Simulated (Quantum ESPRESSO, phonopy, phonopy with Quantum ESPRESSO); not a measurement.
# Grüneisen parameters and expansion of AlAs (F-43m), part 8 of 8

Which modes of AlAs drive its thermal expansion?

What experiment has found for this phase:
- heat capacity C_P per formula unit 45.8 J/mol/K and bulk modulus 77 GPa near room temperature (given in “High-Throughput Prediction of Finite-Temperature Properties using the Quasi-Harmonic Approximation”, 2016, arXiv:1603.06924)

Quantum ESPRESSO 7.5; DFT LDA, scalar-relativistic, plane waves, GBRV ultrasoft pseudopotentials.

So far. Step 25 (Ground state at this cell, V/V0 1.05): The run ends at a pressure of -3.33 GPa. Step 26 (Born charges and dielectric tensor): The Born charges sum to zero within 0.089 e; the rest is removed before use. Acoustic frequencies in this log differ from zero by the error of the sum rule, which ph.x does not impose.

## Step 27: A displaced supercell

One atom (for the harmonic constants) or a pair of atoms (for the cubic ones) is moved by a few hundredths of an ångström; the forces on all atoms give a column of force constants. The threshold is tight because the forces are small.

System of this step: AlAs. It takes space group Cm (No. 8, monoclinic). Conventional cell: a = 14.032 Å, b = 8.101 Å, c = 8.101 Å, α = 90.00°, β = 125.26°, γ = 90.00°. Nearest to Al lie 4 As at 2.46 to 2.50 Å. Nearest to Al lie 4 As at 2.48 Å. Al has 4 As at 2.48 Å nearest. Al has 4 As at 2.48 Å nearest. Farther neighbours are not listed.

The input, disp-00001.in:

```
&control
   calculation = 'scf'
   prefix = 'x'
   outdir = './tmp'
   pseudo_dir = './pseudo'
   tprnfor = .true.
   disk_io = 'none'
/
&system
   ibrav = 0
   nat = 16
   ntyp = 2
   ecutwfc = 40.0
   ecutrho = 240.0
   occupations = 'fixed'
   nbnd = 34
/
&electrons
   conv_thr = 1.0d-11
   mixing_beta = 0.7
   electron_maxstep = 100
/
ATOMIC_SPECIES
 Al     26.9815  Al.upf
 As     74.9216  As.upf
CELL_PARAMETERS angstrom
     0.000000000    5.728365290    5.728365290
     5.728365290    0.000000000    5.728365290
     5.728365290    5.728365290    0.000000000
ATOMIC_POSITIONS crystal
 Al     0.002468791   0.000000000   0.000000000
 Al     0.500000000   0.000000000   0.000000000
 Al     0.000000000   0.500000000   0.000000000
 Al     0.500000000   0.500000000   0.000000000
 Al     0.000000000   0.000000000   0.500000000
 Al     0.500000000   0.000000000   0.500000000
 Al     0.000000000   0.500000000   0.500000000
 Al     0.500000000   0.500000000   0.500000000
 As     0.125000000   0.125000000   0.125000000
 As     0.625000000   0.125000000   0.125000000
 As     0.125000000   0.625000000   0.125000000
 As     0.625000000   0.625000000   0.125000000
 As     0.125000000   0.125000000   0.625000000
 As     0.625000000   0.125000000   0.625000000
 As     0.125000000   0.625000000   0.625000000
 As     0.625000000   0.625000000   0.625000000
K_POINTS automatic
 3 3 3 0 0 0
```

Launch:

```console
$ OMP_NUM_THREADS=1 mpirun -n 4 pw.x -nk 4 -in disp-00001.in > disp-00001.out
```

The log of the run:

```text
[banner, memory and clock lines left out]
Program PWSCF v.7.5

     Message from routine setup:
     using ibrav=0 with symmetry is DISCOURAGED, use correct ibrav instead

     G-vector sticks info

     bravais-lattice index     =            0
     lattice parameter (alat)  =      15.3089  a.u.
     unit-cell volume          =    2536.9897 (a.u.)^3
     number of atoms/cell      =           16
     number of atomic types    =            2
     number of electrons       =        64.00
[...]
atom    1 type  1   force =    -0.00017654   -0.00507484   -0.00507484
     atom    2 type  1   force =     0.00000451    0.00072159    0.00072159
     atom    3 type  1   force =     0.00035709   -0.00054893    0.00036572
[...]
atom   15 type  2   force =    -0.00006170    0.00000916    0.00000916
     atom   16 type  2   force =     0.00005708    0.00000525    0.00000525

     Total force =     0.008747     Total SCF correction =     0.000002
     Message from routine punch:
     Nothing written, as per user request (disk_io='none')
[key lines of the parts left out:]
!    total energy              =    -372.12540880 Ry
convergence has been achieved in  16 iterations
```

Run time: 60 s. Hardware: 4 MPI ranks of Arm Neoverse V1, shared host; 4 min of CPU time.

## Step 28: Phonons, V/V0 1.05

This step: DFT LDA, scalar-relativistic, plane waves, GBRV ultrasoft pseudopotentials (phonopy with Quantum ESPRESSO 4.10.0 / 7.5).

It took 65 s on 8 threads; 8.3 min of CPU time.

Phonopy, LO-TO term from ph.x's tensors. Phonon branches along the path, in cm⁻¹:

| point | branch 1 | branch 2 | branch 3 | branch 4 | branch 5 | branch 6 |
| --- | --- | --- | --- | --- | --- | --- |
| Γ | 0 | 0 | 0 | 340 | 340 | 374 |
| X | 101 | 101 | 202 | 306 | 306 | 372 |
| U | 95 | 142 | 192 | 312 | 313 | 355 |
| jump to K | 95 | 142 | 192 | 312 | 313 | 355 |
| Γ | 0 | 0 | 0 | 340 | 340 | 374 |
| L | 75 | 75 | 201 | 326 | 326 | 348 |
| W | 120 | 134 | 190 | 308 | 324 | 346 |
| X | 101 | 101 | 202 | 306 | 306 | 372 |

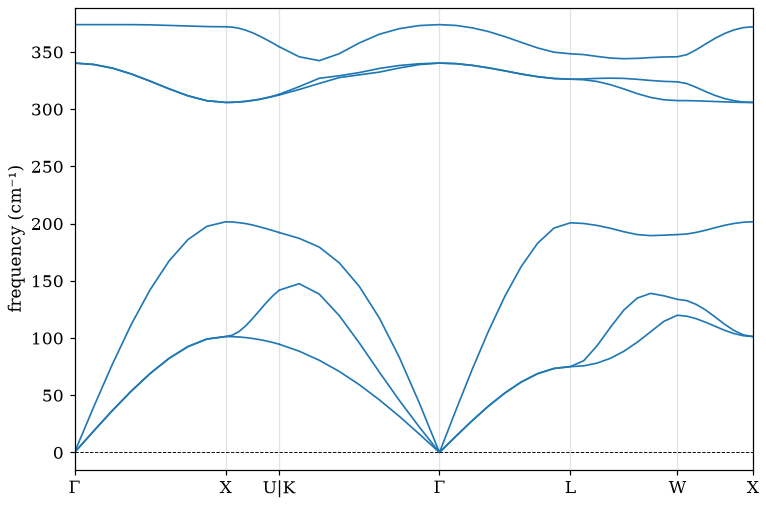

Phonon branches along the path.

No mode is imaginary beyond numerical noise along the path. The highest zone-centre mode (no LO–TO term) moved by -5.6 % for a volume change of +5.0 %.

The time given is that of the 2 pw.x runs on displaced cells behind this step.

## Step 29: Mode Grüneisen parameters

This step: DFT LDA, scalar-relativistic, plane waves, GBRV ultrasoft pseudopotentials (phonopy 4.10.0).

This step gave:

```
share of modes with a negative Grüneisen parameter : 0.333
```

Mean Grüneisen, by row:

| T (K) | heat-capacity-weighted mean | root mean square |
| --- | --- | --- |
| 50 | -0.929 | 1.28 |
| 100 | -0.278 | 1.226 |
| 200 | 0.23 | 1.24 |
| 300 | 0.351 | 1.245 |
| 500 | 0.416 | 1.249 |
| 800 | 0.438 | 1.25 |

Table of mean mode Grueneisen parameter by wavenumber:

| wavenumber (cm⁻¹) | mean mode Grueneisen parameter |
| --- | --- |
| 7 | - |
| 46 | -1.24 |
| 86 | -1.37 |
| 138 | -0.15 |
| 178 | 0.944 |
| 217 | 1.09 |
| 256 | - |
| 309 | - |
| 348 | 1.35 |
| 388 | 1.05 |

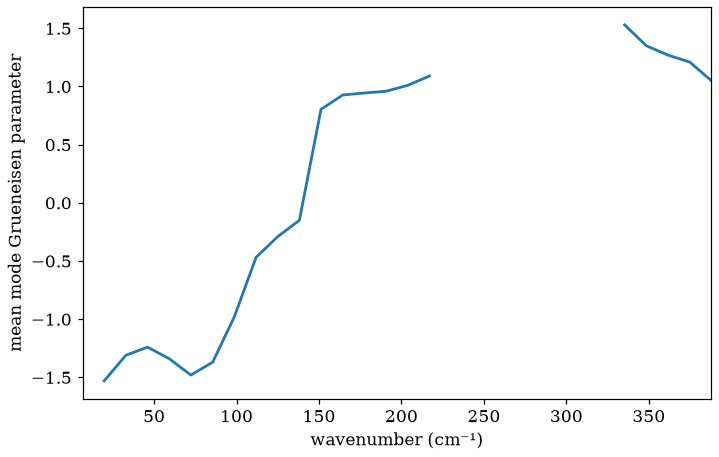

Mean mode Grueneisen parameter, plotted against wavenumber.

Volume series, by row:

| V/V0 | V (Å³/atom) | pressure (GPa) | E - E0 (meV/atom) | gap (eV) | zero-point energy (meV/atom) | lowest on the path (cm⁻¹) | highest at Gamma without the LO-TO term (cm⁻¹) |
| --- | --- | --- | --- | --- | --- | --- | --- |
| 0.97 | 21.71 | 2.46 | 5.174 | 1.256 | 45.63 | 0 | 373.3 |
| 0.985 | 22.04 | 1.181 | 1.299 | 1.284 | 44.96 | 0 | 366.7 |
| 1 | 22.38 | -0.001 | 0 | 1.31 | 44.3 | 0 | 360.3 |
| 1.015 | 22.71 | -1.093 | 1.097 | 1.335 | 43.66 | 0 | 354.1 |
| 1.03 | 23.05 | -2.101 | 4.411 | 1.359 | 43.01 | 0 | 348 |
| 1.05 | 23.5 | -3.327 | 11.93 | 1.39 | 42.17 | 0 | 340.3 |

Table of optical frequency at Gamma without the LO-TO term, mode 4 by V/V0:

| V/V0 | optical frequency at Gamma without the LO-TO term, mode 4 (cm⁻¹) |
| --- | --- |
| 0.9700 | 373 |
| 0.9850 | 367 |
| 1.0000 | 360 |
| 1.0150 | 354 |
| 1.0300 | 348 |
| 1.0500 | 340 |

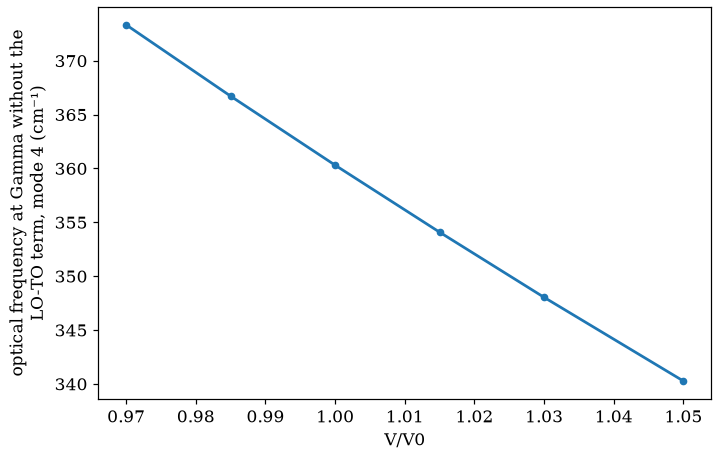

Optical frequency at Gamma without the LO-TO term, mode 4, plotted against V/V0.

Grüneisen at points, by row:

| point | branch | frequency (cm⁻¹) | mode Grüneisen parameter |
| --- | --- | --- | --- |
| Γ | 4 | 360.3 | 1.17 |
| Γ | 6 | 394.1 | 1.07 |
| X | 1 | 94.2 | -1.83 |
| X | 3 | 212.9 | 1.09 |
| X | 4 | 332.5 | 1.67 |
| X | 6 | 390.1 | 0.97 |
| U | 1 | 88 | -1.8 |
| U | 2 | 138.8 | -0.56 |
| U | 3 | 203.1 | 1.11 |
| U | 4 | 336.3 | 1.43 |
| U | 5 | 338 | 1.58 |
| U | 6 | 375.8 | 1.2 |
| K | 1 | 88 | -1.8 |
| K | 2 | 138.8 | -0.56 |
| K | 3 | 203.1 | 1.11 |
| K | 4 | 336.3 | 1.43 |
| K | 5 | 338 | 1.58 |
| K | 6 | 375.8 | 1.2 |
| L | 1 | 69.9 | -1.73 |
| L | 3 | 209.6 | 0.84 |
| L | 4 | 349.3 | 1.39 |
| L | 6 | 368.5 | 1.16 |
| W | 1 | 114.9 | -1.05 |
| W | 2 | 131.1 | -0.55 |
| W | 3 | 201.4 | 1.14 |
| W | 4 | 334.3 | 1.67 |
| W | 5 | 342.9 | 1.16 |
| W | 6 | 370.1 | 1.38 |

## Step 30: Free-energy fit

This step gave:

```
volume expansion coefficient at 300 K : 8.35 1e-6/K
isothermal bulk modulus at 300 K      : 72.81 GPa
C_P at 300 K                          : 21.97 J/mol-atom/K
Grüneisen parameter at 300 K          : 0.375
```

Energy (each curve on its own zero) against volume; values in meV/atom:

| volume (Å³/atom) | static | F at 0 K | F at 300 K | F at 900 K |
| --- | --- | --- | --- | --- |
| 21.706 | 5.17 | 6.85 | 6.97 | 9.31 |
| 22.042 | 1.3 | 2.3 | 2.46 | 4.05 |
| 22.378 | 0 | 0.35 | 0.48 | 1.2 |
| 22.713 | 1.1 | 0.8 | 0.84 | 0.57 |
| 23.049 | 4.41 | 3.47 | 3.37 | 1.98 |
| 23.496 | 11.9 | 10.2 | 9.79 | 6.8 |

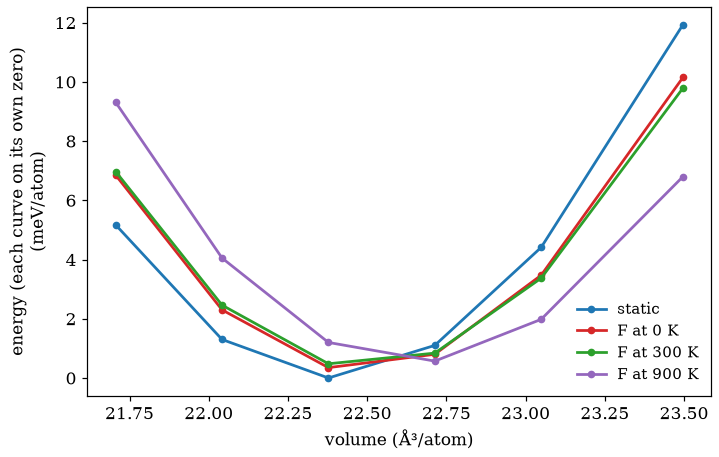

Energy (each curve on its own zero), plotted against volume.

Phonopy-qha, vinet fit of F(V) at each temperature; no electronic free energy. Qha vinet, by row:

| T (K) | fitted volume (Å³/atom) | alpha_V (1e-6/K) | B_T (GPa) | C_P (J/mol-atom/K) | Grueneisen |
| --- | --- | --- | --- | --- | --- |
| 100 | 22.47 | -2.7 | 74.47 | 11.62 | -0.2338 |
| 150 | 22.47 | 1.6 | 74.12 | 16.18 | 0.09887 |
| 200 | 22.47 | 4.84 | 73.71 | 19.08 | 0.253 |
| 250 | 22.48 | 6.95 | 73.27 | 20.86 | 0.3309 |
| 300 | 22.49 | 8.35 | 72.81 | 21.97 | 0.3753 |
| 350 | 22.5 | 9.32 | 72.35 | 22.71 | 0.403 |
| 400 | 22.51 | 10.03 | 71.88 | 23.21 | 0.4219 |
| 450 | 22.52 | 10.57 | 71.41 | 23.57 | 0.4354 |
| 500 | 22.54 | 11.01 | 70.93 | 23.84 | 0.4458 |
| 550 | 22.55 | 11.38 | 70.46 | 24.05 | 0.454 |
| 600 | 22.56 | 11.69 | 69.98 | 24.21 | 0.4608 |
| 650 | 22.57 | 11.97 | 69.51 | 24.34 | 0.4666 |
| 700 | 22.59 | 12.22 | 69.03 | 24.44 | 0.4716 |
| 750 | 22.6 | 12.46 | 68.56 | 24.53 | 0.4762 |
| 800 | 22.62 | 12.68 | 68.08 | 24.6 | 0.4803 |
| 850 | 22.63 | 12.89 | 67.61 | 24.66 | 0.4841 |

Volume expansion coefficient, phonopy-qha, Vinet against temperature:

| temperature (K) | volume expansion coefficient, phonopy-qha, Vinet (1e-6/K) |
| --- | --- |
| 100 | -2.7 |
| 200 | 4.84 |
| 300 | 8.35 |
| 400 | 10.0 |
| 500 | 11.0 |
| 600 | 11.7 |
| 700 | 12.2 |
| 800 | 12.7 |

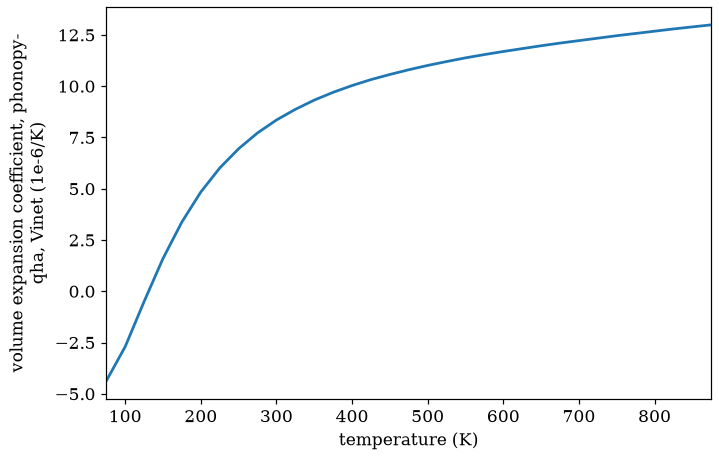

Volume expansion coefficient, phonopy-qha, Vinet, plotted against temperature.

The fit gives a volume expansion of 8.35 × 10⁻⁶/K at 300 K.

## Step 31: Outcome

| Item | Value |
| --- | --- |
| volume expansion coefficient at 300 K | 8.35 1e-6/K |
| isothermal bulk modulus at 300 K | 72.81 GPa |
| C_P at 300 K | 21.97 J/mol-atom/K |
| Grüneisen parameter at 300 K | 0.375 |
| mean mode Grüneisen parameter at 300 K | 0.351 |

**Reading.** Near room temperature AlAs expands by 8.35 × 10⁻⁶/K in volume by LDA, with C_P = 22.0 J/(mol K) per mole of atoms and B_T = 72.8 GPa. At low temperature the volume shrinks on warming, because modes with negative Grüneisen parameters outweigh the rest; the coefficient turns positive near 130 K. The q-mesh is coarse, and the expansion can converge slowly with it. C_P at room temperature is 88 % of the classical 3R an atom, so the stiffest modes are still partly frozen out. A measured bulk modulus near room temperature is 77 GPa (arXiv:1603.06924); the calculated 72.8 GPa differs by -5 %. The table does not say whether its value is isothermal or adiabatic. A measured heat capacity per formula unit near room temperature is 45.8 J/mol/K (arXiv:1603.06924); the calculated 43.9 J/mol/K differs by -4 %. The heat-capacity-weighted Grüneisen parameter goes from -0.929 at 50 K to 0.438 at 800 K; 33 % of the modes stiffen on expansion. Weighting γ by the density of states and each mode's heat capacity at 300 K, the lowest third of the frequency range (cuts at 130 and 270 cm⁻¹) pulls the cell inward, while the rest pushes it outward. Among the labelled points γ is largest for branch 4 at X (332 cm⁻¹, 1.7) and most negative for branch 1 at X (94.2 cm⁻¹, -1.8). The supercell is small: only its own wavevectors are exact, and branches between them are interpolated and can be misplaced.

[Logs are printed without paths, hosts, clocks, repeated set-up lines and the standing remarks that a program may print on its own settings, such as how far it seeks lower states.]

[Hosts, paths, dates, database ids (printed as entryN), source tags and the programs' standing remarks are cut or masked in the printed files.]

[A step with changed settings may run another functional than the one named; its input shows which.]

[Of the runs on displaced cells, only some may be shown.]
